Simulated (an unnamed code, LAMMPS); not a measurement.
## Atom list for Liquid (K,Li)(F,Br) at 1400 K (98 atoms)

98 atoms (25 K, 24 Li, 28 F, 21 Br) placed at random at 1.87 g/cm³, melted at 1800 K for 10 ps at fixed volume with the Lennard-Jones and Coulomb ion parameters for SPC/E (Joung and Cheatham, J. Phys. Chem. B 112, 9020 (2008)), full charges. Snapshot at the end of a hold of 20 ps at 1400 K and fixed volume.

Calculated values (unnamed code, Kohn-Sham DFT, PBE, PAW (set soft_2), plane waves; cutoff 420 eV, Γ point, gaussian smearing of 0.025 eV; density 1.87 g/cm³) for the geometry as built.

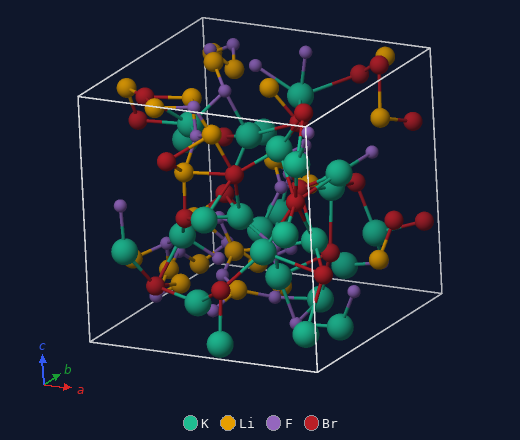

The structure (potassium teal, lithium orange, fluorine purple, bromine red). Some periodic images of atoms are drawn too.

Cell vectors (Å):

```
14.398 0.000 0.000
0.000 14.398 0.000
0.000 0.000 14.398
```

Positions (Å):

```
1 K 7.120 4.979 6.639
2 K 12.736 6.436 9.418
3 K 1.926 1.003 5.211
4 K 12.787 1.653 11.458
5 K 0.475 10.997 8.397
6 K 6.083 8.242 10.210
7 K 3.526 4.754 5.174
8 K 8.309 14.365 0.902
9 K 11.635 5.246 5.690
10 K 3.678 5.988 11.295
11 K 10.137 4.417 11.155
12 K 12.915 1.529 1.554
13 K 5.801 2.110 2.336
14 K 3.876 13.793 8.360
15 K 8.710 6.194 2.926
16 K 9.902 2.493 5.705
17 K 5.224 12.858 4.103
18 K 7.671 11.448 11.713
19 K 7.320 0.592 7.865
20 K 9.532 9.304 0.703
21 K 10.424 9.592 7.273
22 K 6.094 9.008 4.443
23 K 12.111 6.838 0.178
24 K 11.251 12.856 3.648
25 K 12.530 0.425 7.696
26 Li 4.293 0.967 13.936
27 Li 5.836 11.355 7.755
28 Li 0.498 4.616 13.478
29 Li 0.042 5.190 3.228
30 Li 3.894 8.537 14.162
31 Li 1.073 7.376 2.032
32 Li 11.759 13.962 13.706
33 Li 3.645 12.864 0.949
34 Li 2.663 7.687 5.185
35 Li 6.505 10.407 0.745
36 Li 2.978 5.238 2.107
37 Li 4.904 4.116 13.595
38 Li 6.836 2.746 12.128
39 Li 12.921 11.027 11.200
40 Li 8.012 7.385 13.526
41 Li 7.671 11.988 6.349
42 Li 13.868 8.436 3.831
43 Li 5.586 6.989 1.500
44 Li 3.800 9.999 2.586
45 Li 0.855 13.792 12.636
46 Li 1.348 10.802 3.887
47 Li 3.492 11.532 12.722
48 Li 0.974 11.010 1.156
49 Li 4.884 2.892 9.626
50 F 14.151 0.681 13.787
51 F 4.996 14.254 1.521
52 F 4.041 8.108 1.809
53 F 5.400 10.563 13.487
54 F 2.635 10.432 14.121
55 F 7.383 12.181 8.532
56 F 2.392 11.764 2.351
57 F 9.492 6.527 0.155
58 F 13.278 9.298 9.792
59 F 2.578 13.143 13.536
60 F 5.891 12.906 6.451
61 F 4.993 6.091 3.562
62 F 1.227 5.501 1.073
63 F 13.265 6.542 2.493
64 F 1.406 6.675 3.816
65 F 8.136 11.449 14.319
66 F 0.592 9.429 2.359
67 F 5.014 5.151 0.802
68 F 7.140 8.426 0.799
69 F 6.062 2.248 13.792
70 F 5.110 7.498 12.946
71 F 9.166 5.090 5.087
72 F 1.897 0.814 7.953
73 F 5.274 3.771 11.507
74 F 10.817 14.173 1.440
75 F 3.088 9.718 4.556
76 F 5.661 10.878 2.707
77 F 6.799 10.317 6.598
78 Br 10.130 12.871 6.482
79 Br 4.963 2.602 7.031
80 Br 10.655 8.687 3.761
81 Br 4.941 7.242 6.996
82 Br 3.496 9.977 9.257
83 Br 11.757 3.117 8.650
84 Br 14.198 13.165 4.612
85 Br 13.749 13.222 10.391
86 Br 9.861 14.335 12.323
87 Br 14.343 9.510 5.860
88 Br 12.129 3.863 13.700
89 Br 9.361 8.146 11.397
90 Br 10.145 6.454 8.142
91 Br 2.771 2.802 2.725
92 Br 7.731 3.499 9.643
93 Br 0.610 5.531 11.306
94 Br 12.599 11.768 14.025
95 Br 13.320 3.103 4.584
96 Br 5.110 0.564 11.026
97 Br 2.440 3.208 13.642
98 Br 8.209 0.502 3.877
```

Predict the forces and charges.

Columns: atom, q, fx, fy, fz (forces in eV/Å, q the Löwdin charge in e).

```
1 0.77 0.254 0.316 0.179
2 0.79 0.723 0.656 0.330
3 0.78 -0.253 0.063 0.511
4 0.77 0.271 0.118 0.299
5 0.79 0.109 -0.349 0.266
6 0.80 0.034 0.088 0.107
7 0.79 0.201 0.121 -0.063
8 0.82 0.207 -0.609 -0.707
9 0.79 -0.247 0.888 0.067
10 0.83 0.001 -0.122 0.338
11 0.76 0.042 0.338 0.105
12 0.81 0.224 -0.160 -0.162
13 0.81 -0.133 0.320 -0.333
14 0.82 -0.319 0.132 0.083
15 0.85 0.073 0.098 -0.393
16 0.79 -0.027 0.066 -0.162
17 0.86 -0.110 0.074 -0.461
18 0.83 -0.042 0.264 0.463
19 0.78 0.027 -0.692 0.324
20 0.82 0.038 0.586 -0.093
21 0.79 0.022 -0.067 -0.029
22 0.84 -0.291 -0.074 0.230
23 0.83 -0.045 -0.063 0.243
24 0.78 -0.054 -0.104 -0.649
25 0.77 0.584 -0.579 -0.233
26 0.75 0.328 0.358 -0.201
27 0.78 0.667 0.000 -0.166
28 0.68 0.214 -0.077 0.763
29 0.76 -0.013 0.628 -0.646
30 0.81 0.576 0.602 -0.021
31 0.81 -0.111 -0.178 0.024
32 0.69 -0.112 -0.145 0.804
33 0.81 -0.460 -0.140 0.039
34 0.77 -0.040 1.163 -0.675
35 0.80 -0.044 0.125 -0.680
36 0.74 0.357 0.127 -0.983
37 0.76 -0.013 -0.327 0.353
38 0.76 -1.112 -0.315 -0.142
39 0.75 0.059 -0.720 -0.072
40 0.77 0.003 -0.067 0.643
41 0.76 -0.539 -0.138 0.964
42 0.73 -0.105 -0.195 -0.901
43 0.80 -0.850 -0.279 -0.085
44 0.79 -0.155 -0.132 0.117
45 0.78 0.124 0.354 1.147
46 0.74 0.549 -0.276 -0.173
47 0.81 0.003 -0.498 1.208
48 0.80 0.852 -0.426 -0.135
49 0.72 0.434 -0.134 0.884
50 -0.77 -0.552 -0.618 -0.798
51 -0.77 -0.622 -0.279 -0.568
52 -0.75 -0.014 0.594 -0.716
53 -0.76 -0.229 0.413 -0.059
54 -0.76 -0.142 -0.380 -0.039
55 -0.78 -0.283 -0.010 0.125
56 -0.75 0.132 -0.199 -0.068
57 -0.79 -0.409 0.506 0.022
58 -0.78 -0.262 0.908 0.351
59 -0.75 0.363 0.180 -0.234
60 -0.78 -0.129 0.166 0.207
61 -0.76 0.143 -0.076 0.072
62 -0.75 0.065 0.767 0.630
63 -0.77 0.574 0.162 0.520
64 -0.75 0.271 -0.225 0.327
65 -0.78 -0.192 -0.359 0.413
66 -0.75 -0.172 -0.251 0.284
67 -0.76 0.137 0.114 -0.193
68 -0.76 0.011 -0.448 0.141
69 -0.77 -0.107 0.155 0.248
70 -0.77 -0.426 -0.083 -0.337
71 -0.80 0.014 -0.761 -0.123
72 -0.80 0.045 -0.324 -0.614
73 -0.77 -0.119 0.500 0.029
74 -0.79 0.505 0.317 -0.218
75 -0.76 -0.059 -0.348 -0.583
76 -0.77 -0.271 -0.455 -0.455
77 -0.78 0.371 0.105 -0.516
78 -0.64 -0.079 0.087 0.363
79 -0.64 -0.081 -0.085 -0.001
80 -0.66 -0.058 0.078 0.095
81 -0.64 -0.371 -0.338 0.004
82 -0.66 0.274 0.567 0.127
83 -0.68 -0.028 0.143 -0.026
84 -0.66 0.107 0.034 0.082
85 -0.63 0.124 -0.057 0.052
86 -0.65 -0.012 0.351 -0.341
87 -0.62 -0.125 -0.374 -0.023
88 -0.65 0.111 -0.048 -0.077
89 -0.64 -0.434 0.092 0.371
90 -0.68 -0.570 0.243 -0.309
91 -0.62 -0.083 0.031 0.661
92 -0.64 -0.183 -0.293 -0.237
93 -0.67 -0.206 0.208 -0.251
94 -0.62 0.430 -0.761 -0.288
95 -0.65 0.202 -0.233 -0.254
96 -0.62 0.068 -0.109 -0.209
97 -0.60 0.582 -0.512 -0.394
98 -0.66 -0.212 0.285 0.480
```

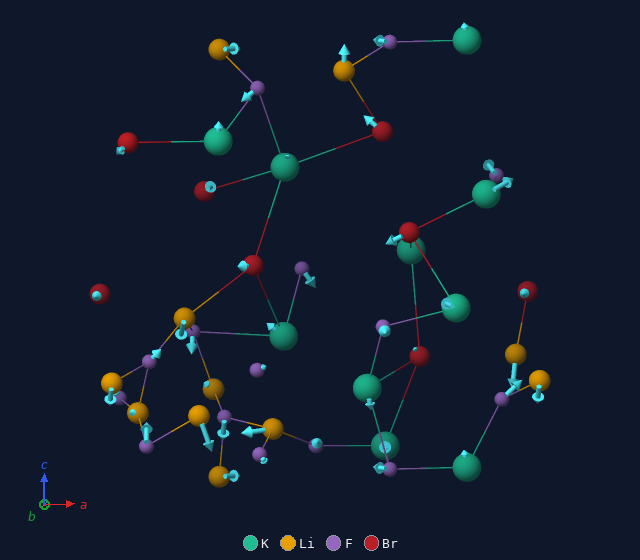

The forces as arrows, the longest 1.35 eV/Å. Drawn is a slice 5 Å thick, seen along the normal of the ac plane. Bonds to atoms that aren't drawn are left out.

The force components of 0.38 eV/Å r.m.s. hold both thermal displacement and the mismatch between the potential that made the cell and DFT. The network of bonds at the start is that of the classical potential that made the cell, and needn't be the one that DFT or experiment would give. Only the Γ point is sampled, in a cell whose shortest periodic width is 14 Å. The Löwdin charges lack the electrons that the projection spills, 0.034 e an atom on average.

The r.m.s. force component is 0.379 eV/Å; the longest force, 1.35 eV/Å, acts on Li34.

The run (unnamed code, SCF and DOS, PBE, K25Li24Br21F28, 98 atoms, k-mesh 1×1×1, cutoff 420 eV) took 73 s on 8 threads of Intel Xeon 6975P-C (Granite Rapids), shared host.

[Logs are printed without paths, hosts, clocks, repeated set-up lines and the standing remarks that a program may print on its own settings, such as how far it seeks lower states.]

[Hosts, paths, dates, database ids (printed as entryN), source tags and the programs' standing remarks are cut or masked in the printed files.]
